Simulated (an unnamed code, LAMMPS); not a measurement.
**Amorphous Al2O3 (175 atoms): from LDA to hybrid functionals**

What does exact exchange change in amorphous Al2O3 (175 atoms)?

Main program and level: unnamed code; Kohn-Sham DFT, PBE, PAW (set soft_2), plane waves.

Measured values to set the calculation against. The density of powdered alumina glass made by anodizing aluminium was measured with a helium pycnometer at room temperature (“Structure of alumina glass”, 2022, PMC8752723): density 3.05 g/cm³; number of O about Al 4.73 (by 27Al MAS NMR).

**1. The starting structure**

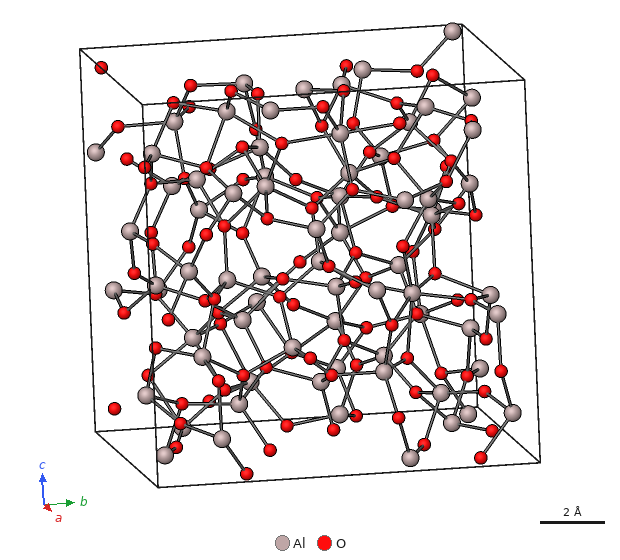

The cell as given, slightly off an axis (aluminium light grey, oxygen red). Bonds to atoms that aren't drawn are left out. Some periodic images of atoms are drawn too.

The cell holds 175 atoms: 70 Al and 105 O. Cell: a = 12.179 Å, b = 12.179 Å, c = 12.179 Å, α = 90.0°, β = 90.0°, γ = 90.0°. 175 atoms (70 Al, 105 O) placed at random at 3 g/cm³, melted at 5000 K for 10 ps at fixed volume with the Morse and Coulomb pair potential with partial charges (Pedone, Malavasi, Menziani, Cormack and Segre, J. Phys. Chem. B 110, 11780 (2006)). Quenched from 5000 K to 300 K at 50 K/ps and fixed volume, held 10 ps at zero pressure.

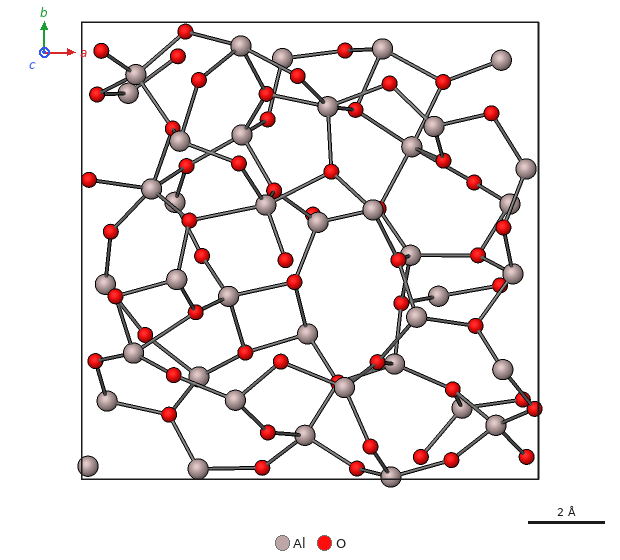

A slice 6 Å thick through the middle of the cell. Bonds to atoms that aren't drawn are left out.

What the set-up can't give: The quench rate of 50 K/ps is orders of magnitude faster than experiment, which tends to freeze in extra defects. The network of bonds at the start is that of the classical potential that made the cell, and needn't be the one that DFT or experiment would give. The Brillouin zone is sampled at Γ only, in a cell whose shortest periodic width is 12 Å.

**2. How the cell was made**

A classical potential makes the cell, at a small fraction of what the same run would cost in DFT.

This step: classical MD, Morse and Coulomb pair potential with partial charges (Pedone, Malavasi, Menziani, Cormack and Segre, J. Phys. Chem. B 110, 11780 (2006)) (LAMMPS 22 Jul 2025 - Update 4).

File in.lmp:

```
# melt-quench of Al70O105
units metal
atom_style charge
boundary p p p
region box block 0 12.5485 0 12.5485 0 12.5485
create_box 2 box
mass 1 26.9815   # Al
mass 2 15.9990   # O
create_atoms 1 random 70 47849 NULL overlap 1.5 maxtry 2000
create_atoms 2 random 105 47856 NULL overlap 1.5 maxtry 2000
pair_style hybrid/overlay pedone 5.5 coul/long 8.0
pair_coeff * * coul/long
pair_coeff 1 2 pedone 0.361581 1.900442 2.164818 0.9   # Al-O
pair_coeff 2 2 pedone 0.042395 1.379316 3.618701 22   # O-O
set type 1 charge 1.8
set type 2 charge -1.2
kspace_style pppm 1.0e-4
neigh_modify delay 0 every 1 check yes
thermo_style custom step time temp pe press density
thermo_modify norm yes
timestep 0.002
thermo 100
min_style cg
minimize 1e-4 1e-4 200 2000
reset_timestep 0
velocity all create 5000 47850 mom yes dist gaussian
fix lim all nve/limit 0.05
fix lan all langevin 5000 5000 0.2 47851 zero yes
thermo 500
run 1000 post no
unfix lim
unfix lan
thermo 833
fix md all nvt temp 5000 5000 0.2
run 5000 post no
unfix md
thermo 4700
fix md all nvt temp 5000 300 0.2
run 47000 post no
unfix md
thermo 1666
fix md all npt temp 300 300 0.2 iso 0 0 2
run 5000 post no
unfix md
write_dump all custom glass.dump id type xs ys zs modify sort id
```

Run with:

```
lmp -in in.lmp -log none -nocite
```

Numbers of over 12 decimals in the logs are rounded to 6 here.

The program printed:

```text
LAMMPS (22 Jul 2025 - Update 4)
Created orthogonal box = (0 0 0) to (12.5485 12.5485 12.5485)
Created 70 atoms
Created 105 atoms
PPPM initialization ...
  G vector (1/distance) = 0.38985953
  grid = 15 15 15
  estimated relative force accuracy = 3.8273685e-05
   Step          Time           Temp          PotEng         Press         Density
         0   0              0             -1.1496497      796752.81      2.9989656
        72   0.144          0             -13.430857     -79365.387      2.9989656
Minimization stats:
  Stopping criterion = energy tolerance
  Energy initial, next-to-last, final =
     -1.14964969816442   -13.429650629478  -13.4308572399557
  Force two-norm initial, final = 415.37182 3.094519
  Iterations, force evaluations = 72 83
   Step          Time           Temp          PotEng         Press         Density
[... 7 lines left out ...]
      2499   4.998          5428.4645     -12.782996      45175.261      2.9989656
      3332   6.664          5029.3871     -12.780019      42597.049      2.9989656
      4165   8.33           5418.501      -12.70929       36237.63       2.9989656
      4998   9.996          5110.1529     -12.784185      28997.015      2.9989656
      5831   11.662         4557.9334     -12.797711      42284.77       2.9989656
[... 1 line left out ...]
   Step          Time           Temp          PotEng         Press         Density
[... 12 lines left out ...]
   Step          Time           Temp          PotEng         Press         Density
[... 1 line left out ...]
     53312   106.624        310.78822     -13.567841      333.61936      3.3088932
     54978   109.956        315.97977     -13.57028      -624.91933      3.2897487
     56644   113.288        344.22964     -13.56509       500.38972      3.2707643
     58000   116            292.30546     -13.566576      1100.6716      3.2802845
```

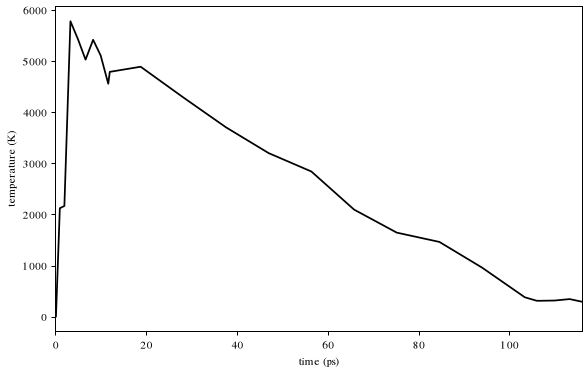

Temperature, plotted against time.

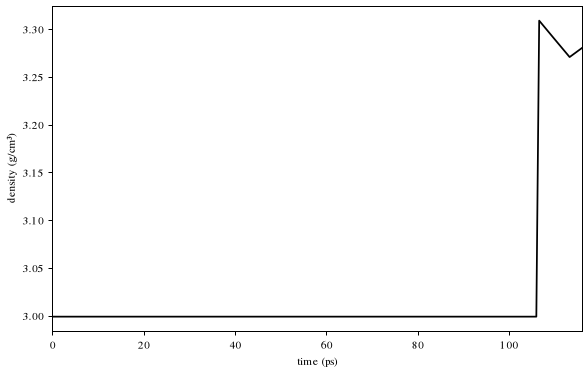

Density, plotted against time.

**3. Plane-wave single point**

The first run fixes the reference, at a cutoff of 420 eV.

File input.yaml:

```yaml
crystal:
  lattice:
    - [12.179, 0.0, 0.0]
    - [0.0, 12.179, 0.0]
    - [0.0, 0.0, 12.179]
  atoms:
    - { symbol: Al, position: [0.15321, 0.63566, 0.50173] }
    - { symbol: Al, position: [0.26133, 0.97702, 0.84747] }
    - { symbol: Al, position: [0.2915, 0.37944, 0.92806] }
    - { symbol: Al, position: [0.34871, 0.94832, 0.63761] }
    - { symbol: Al, position: [0.98605, 0.33584, 0.96129] }
    - { symbol: Al, position: [0.83272, 0.15589, 0.30705] }
    - { symbol: Al, position: [0.63763, 0.58963, 0.7308] }
    - { symbol: Al, position: [0.05599, 0.17138, 0.36774] }
    - { symbol: Al, position: [0.91856, 0.91728, 0.3818] }
    - { symbol: Al, position: [0.75806, 0.25722, 0.93078] }
    - { symbol: Al, position: [0.92185, 0.24019, 0.74195] }
    - { symbol: Al, position: [0.11882, 0.88574, 0.53901] }
    - { symbol: Al, position: [0.11382, 0.27628, 0.57884] }
    - { symbol: Al, position: [0.06746, 0.72525, 0.90895] }
    - { symbol: Al, position: [0.25674, 0.22421, 0.26835] }
    - { symbol: Al, position: [0.90682, 0.11827, 0.543] }
    - { symbol: Al, position: [0.48607, 0.38276, 0.78916] }
    - { symbol: Al, position: [0.03654, 0.63134, 0.13069] }
    - { symbol: Al, position: [0.95059, 0.17991, 0.10796] }
    - { symbol: Al, position: [0.83272, 0.68822, 0.00795] }
    - { symbol: Al, position: [0.33657, 0.17314, 0.68004] }
    - { symbol: Al, position: [0.78103, 0.40069, 0.30836] }
    - { symbol: Al, position: [0.25523, 0.02279, 0.40515] }
    - { symbol: Al, position: [0.4283, 0.69331, 0.21616] }
    - { symbol: Al, position: [0.58382, 0.5017, 0.18322] }
    - { symbol: Al, position: [0.66833, 0.47631, 0.96131] }
    - { symbol: Al, position: [0.01412, 0.02879, 0.73003] }
    - { symbol: Al, position: [0.97274, 0.67924, 0.70272] }
    - { symbol: Al, position: [0.51755, 0.5626, 0.418] }
    - { symbol: Al, position: [0.77132, 0.77233, 0.67066] }
    - { symbol: Al, position: [0.65776, 0.2746, 0.15079] }
    - { symbol: Al, position: [0.49776, 0.601, 0.9398] }
    [... 137 atom lines left out ...]
    - { symbol: O, position: [0.01638, 0.65547, 0.57258] }
    - { symbol: O, position: [0.58189, 0.53173, 0.84909] }
    - { symbol: O, position: [0.46592, 0.43183, 0.43926] }
    - { symbol: O, position: [0.803, 0.39073, 0.84496] }
    - { symbol: O, position: [0.39552, 0.02537, 0.36642] }
    - { symbol: O, position: [0.6998, 0.38548, 0.42947] }
kpoints:
  mp_grid: { grid: [1, 1, 1] }
hamiltonian:
  xc: pbe
scf:
  occupations: { method: fixed }
output:
  forces: true
  stress: true
  populations: true
  dos:
    method: { smearing: { sigma: 0.08 } }
    de: 0.1
    projected: { site_lists: { Al: [Al], O: [O] } }
  eigenvalues: true
  write_density: true
  write_potential: true
  volumetric_format: npy
```

Run with:

```
dft run input.yaml --threads 4 --pin off --max-ram 8192MiB --backend cpu --events-out ev --progress --plain --runs-dir out
```

The program printed:

```text
Engine: dft, aarch64-unknown-linux-gnu
Pseudopotentials: kind: paw
Pseudopotential: Al, paw, valence charge 3, recommended cutoff 420 eV (normal), Al.paw
Pseudopotential: O, paw, valence charge 6, recommended cutoff 420 eV (normal), O.paw
[... 5 lines on functional and potentials left out ...]
Crystal: 175 atoms, lattice volume = 1806.487 Å³
Basis set: ecut = 420 eV, 35513 PW (Γ), exchange–correlation on 180×180×180 points (8 copies of the dense FFT grid, shifted against one another)
Bands: 595, of which v1, the nominal top of the filled ones, is band 420 counted from 1 (419 counted from 0)
Symmetry: 1 space group operations
Space group: P1 (ITA 1), of the structure as read, at distance tolerance 1.2e-4 Å
k-points: 1
[... 5 lines on functional and potentials left out ...]
Initial density: superposition of atomic densities (neutral atoms: chi_scale 0, normalization atom), corrected by the library's trained network
Initial wavefunctions: pseudopotential atomic-orbital guess
Functional: x = pbe(κ = 0.804, μ = 0.219515), c = pbe(β = 0.066725)
SCF iter   1: F=—  HF=-97427.414631 eV  |F-HF|=—  |Δ(HF+E_count)|=         —  Δρ=2.64e-3  dr2=1.91e-1  ethr=1.77e-3  ⟨swp⟩=5.0  Hψ=2160  notcnv=0  defer=171
preconditioner: auto → Resta (q_TF=auto, 2.401 Å⁻¹)  ε∞=3.5  [insulator: Δε(μ)=3.777 eV  Ē_g=16.153 eV  n_scr=436 (ndim 8)  ℏωp=25.3 eV  f_vac=0.029  ε∞_Penn≈3.5]
SCF iter   2: F=—  HF=-97427.383530 eV  |F-HF|=—  |Δ(HF+E_count)|=   3.11e-2  Δρ=1.38e-3  dr2=4.58e-2  ethr=2.27e-5  ⟨swp⟩=2.0  Hψ=874  notcnv=0  defer=173
SCF iter   3: F=—  HF=-97427.384063 eV  |F-HF|=—  |Δ(HF+E_count)|=   5.32e-4  Δρ=5.91e-4  dr2=1.05e-2  ethr=5.45e-6  ⟨swp⟩=2.0  Hψ=703  notcnv=0  defer=173
SCF iter   4: F=—  HF=-97427.383105 eV  |F-HF|=—  |Δ(HF+E_count)|=   9.58e-4  Δρ=1.94e-4  dr2=6.40e-4  ethr=1.25e-6  ⟨swp⟩=2.0  Hψ=761  notcnv=0  defer=173
SCF iter   5: F=—  HF=-97427.383174 eV  |F-HF|=—  |Δ(HF+E_count)|=   6.93e-5  Δρ=1.20e-4  dr2=2.02e-4  ethr=7.62e-8  ⟨swp⟩=2.0  Hψ=786  notcnv=0  defer=171
SCF iter   6: F=—  HF=-97427.383165 eV  |F-HF|=—  |Δ(HF+E_count)|=   9.31e-6  Δρ=2.45e-5  dr2=1.06e-5  ethr=2.40e-8  ⟨swp⟩=2.0  Hψ=772  notcnv=0  defer=171
SCF iter   7: F=—  HF=-97427.386759 eV  |F-HF|=—  |Δ(HF+E_count)|=   3.59e-3  Δρ=1.15e-5  dr2=1.97e-6  ethr=1.26e-9  ⟨swp⟩=2.0  Hψ=1015  notcnv=0  defer=170
SCF iter   8: F=—  HF=-97427.386760 eV  |F-HF|=—  |Δ(HF+E_count)|=   1.33e-6  Δρ=5.50e-6  dr2=4.63e-7  ethr=2.34e-10  ⟨swp⟩=2.0  Hψ=845  notcnv=0  defer=170
SCF iter   9: F=-97427.386760 eV  HF=-97427.386760 eV  |F-HF|=8.37e-9  |Δ(HF+E_count)|=   1.16e-7  Δρ=1.70e-6  dr2=4.45e-8  ethr=1.19e-11  ⟨swp⟩=22.0  Hψ=5694  notcnv=0
SCF 1 converged in 9 iterations: F = -97427.386760 eV  dr2 = 4.45e-8
  greatest PAW one-centre occupation: 0.868 electrons in one spin orbital (limit 2), on the O atom at site 165 (counted from 0), in its partial waves of l = 0
SCF converged after 9 iterations
Free energy (F): -97427.386760 eV
Harris-Foulkes:  -97427.386760 eV  (|F-HF|=8.37e-9)
Internal energy: -97427.386760 eV  (E = F + TS)
E sigma→0 (E₀):  -97427.386760 eV
Fermi energy:    6.093945 eV
--- Per-component energies (eV) ---
  E_band       = -906.357784
  E_kinetic    = 20695.881935
  E_local      = -43563.364824  (includes V_loc(G=0)·N_el)
  E_nonlocal   = 5763.348903
  E_hartree    = 16237.295137
  E_xc         = -10705.527913
  E_vxc        = -12143.915895  (∫ρ·V_xc dr)
  E_paw        = -49429.924957  (= ΣΔE_a)
  E_vpaw       = -4133.150476  (= ΣTr[D̂ρ^β])
  E_aug_tail   = 0.267210  (compensation charges beyond the density's cutoff)
  E_ewald      = -36425.362251
  E_smearing   = -0.000000  (= −TS)
  E_closure    = -0.000000  (closes the sum)
  Σ components = -97427.386760   (vs F -97427.386760, Δ=0.00e0)
--- Forces (eV/Å), atoms counted from 1 ---
  atom   1  Al    -0.20052901    -0.77472328     1.41429798
  atom   2  Al    -0.88885351    -0.79934724     0.65365278
  atom   3  Al     1.38038636     1.84745503    -1.88290435
  atom   4  Al     0.59593067    -0.12119377     0.35376333
  atom   5  Al     0.79716420     0.79566159    -0.07723852
  atom   6  Al    -0.24496322     0.32893724     0.16579284
  atom   7  Al    -1.76350693     1.31828099    -1.90942821
  atom   8  Al    -0.50582629    -0.84276645    -0.42432156
  atom   9  Al     1.58456410     0.78139773    -0.81055530
  atom  10  Al    -0.53727166     0.82409463    -0.81298837
  atom  11  Al     0.49395774    -0.50755668     1.14945803
  atom  12  Al    -1.01611333    -0.56978786    -1.51990943
  atom  13  Al     0.85508684     0.50085006    -1.75773970
  atom  14  Al     0.58770511     1.00962951    -0.95704464
[...]
atom 174  O      0.75060562     0.11737427    -0.61520819
  atom 175  O     -0.33940171    -0.77592601    -1.21922988
  max |Σ_I F_I| component: 1.51e-4 eV/Å
--- Stress (GPa, compression-positive) ---
       15.378016      -0.041476      -0.129190
       -0.041481      14.424701       0.876013
       -0.129186       0.876011      15.613306
  P = ⅓ Tr σ = 15.1387 GPa (151.387 kbar)
--- Band table (eV) ---
  k-point 0: bands = ["-14.0979", "-13.9432", "-13.8395", "-13.7309", [... 579 levels ...], "17.4108", "17.4337", "17.4900", "17.5281", "17.5536", "17.6007", "17.6023", "17.6262", "17.6613", "17.6693", "17.6836", "17.7208"]
--- Löwdin populations: 175 sites ---
  site symbol       q [e]
     0     Al      1.6517
     1     Al      1.6340
     2     Al      1.6292
[...]
174      O      6.8591
  spilling = 0.008511 (of n_electrons = 840.000000)
```

Wall time 49 s (4 threads of Arm Neoverse V2, shared host); peak memory 2.9 GiB.

The column dr2 measures how far the density is from self-consistency, as an energy; F and HF (Harris–Foulkes) agree once it is small.

The run gave:

```
free energy                                      : -97427.3868 eV
free energy per atom                             : -556.7279 eV/atom
SCF cycles                                       : 9
pressure                                         : 15.14 GPa
r.m.s. force component                           : 1.063 eV/Å
longest force                                    : 5.428 eV/Å
Fermi energy                                     : 6.094 eV
gap (highest filled to lowest empty level) : 3.676 eV
spilling of the projection                       : 0.008511
```

The r.m.s. force component of 1.1 eV/Å and the pressure of 15 GPa set the scale for the differences below.

(Part 1 of 3 ends here.)

[Logs are printed without paths, hosts, clocks, repeated set-up lines and the standing remarks that a program may print on its own settings, such as how far it seeks lower states.]

[Hosts, paths, dates, database ids (printed as entryN), source tags and the programs' standing remarks are cut or masked in the printed files.]
